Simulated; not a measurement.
**Single-point calculation, with input and output: Al₂N₂H₄F₄**

Al₂N₂H₄F₄, computed with RKS BHLYP/x2c-TZVPPall.

Some settings of this run were made unusual or wrong on purpose. The geometry was changed on purpose from one at this level: PBE0-D4/def2-TZVP.

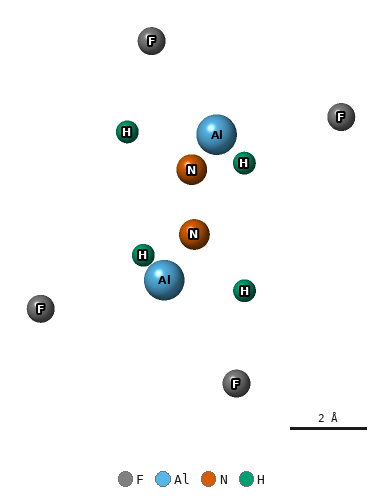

Fig. 1: The structure as given in the input (ball-and-stick view, seen at an oblique angle). Sticks are drawn by distance; a stretched bond gets none, so the picture shows separate pieces.

The input
```yaml
crystal:
  periodic: [false, false, false]
  atoms:
    - {symbol: F, position_ang: [1.400661, -1.386956, 4.921369]}
    - {symbol: Al, position_ang: [1.638114, -0.797017, 1.452462]}
    - {symbol: F, position_ang: [4.351424, -2.297114, 0.199334]}
    - {symbol: N, position_ang: [1.031200, 2.073100, 0.321280]}
    - {symbol: Al, position_ang: [-1.603385, 0.822251, -1.542177]}
    - {symbol: F, position_ang: [-4.120125, 2.301870, 0.057597]}
    - {symbol: F, position_ang: [-1.303217, 1.460405, -4.599125]}
    - {symbol: N, position_ang: [-1.463440, -2.131807, -0.774165]}
    - {symbol: H, position_ang: [0.895915, 3.679382, 1.773949]}
    - {symbol: H, position_ang: [2.631224, 2.775624, -0.891456]}
    - {symbol: H, position_ang: [-2.376479, -2.976200, 0.806176]}
    - {symbol: H, position_ang: [-0.636623, -3.289997, -1.415311]}
basis:
  gaussian: {orbitals: x2c-TZVPPall, final_grid: {core_spheres: 8, valence_spheres: 7, degree: 23}, nuclear_model: gaussian}
hamiltonian: {xc: {name: BHLYP}}
accuracy: high
```

Run on 4 threads of Arm Neoverse V1, 23 GiB of memory available, shared host.

Launched with:
```bash
dft run in.yaml --threads 4 --pin off --events-out ev --progress --plain --max-ram 11315MiB
```

Log
```
Functional definition: BHLYP
  name "BHLYP"
  cite "Becke, J. Chem. Phys. 98, 1372 (1993) doi:10.1063/1.464304"
  cite "Becke, Phys. Rev. A 38, 3098 (1988) doi:10.1103/PhysRevA.38.3098"
  cite "Lee, Yang & Parr, Phys. Rev. B 37, 785 (1988) doi:10.1103/PhysRevB.37.785"
  parameter a = 0.5
  exchange = (1 - a)*b88_x + a*exact_x
  correlation = lyp_c
5001 factors; integrals over basis functions are off by at most 3.0e-7 eV
mean field evaluation 1: about -27081.7691 eV, gradient 9.8e1 eV
mean field evaluation 2: about -25637.2708 eV, gradient 4.0e2 eV
mean field evaluation 4: about -27032.0939 eV, gradient 1.5e2 eV
mean field evaluation 8: about -27103.6142 eV, gradient 3.4e0 eV
mean field evaluation 16: about -27103.7257 eV, gradient 7.0e-6 eV
mean field evaluation 32: about -27103.6779 eV, gradient 1.6e0 eV
mean field -27103.72568534 eV, -996.0435473712 hartree, gradient 5.3e-8 eV, S^2 0.000000; 6 other end points of the search recorded, 0 dependent functions left out
reference -27103.72576126 eV, -996.0435501612 hartree; 40, 40 occupied and 286, 286 virtual orbitals, 5001 factors
Total energy: -27103.72576126 eV, -996.0435501612 hartree
Relativity: scalar
```

What the run reported

```csv
quantity,value
outcome,converged
total energy,−27103.7258 eV
SCF solution under orbital rotations,stable
wall time,62 s (CPU time 4 min)
peak memory,2.1 GiB
```

Diagnosis

A setting was made wrong on purpose: the coordinates are scaled as if typed in the wrong unit. The run converged all the same; its numbers are those of the faulty input and shouldn't be used.
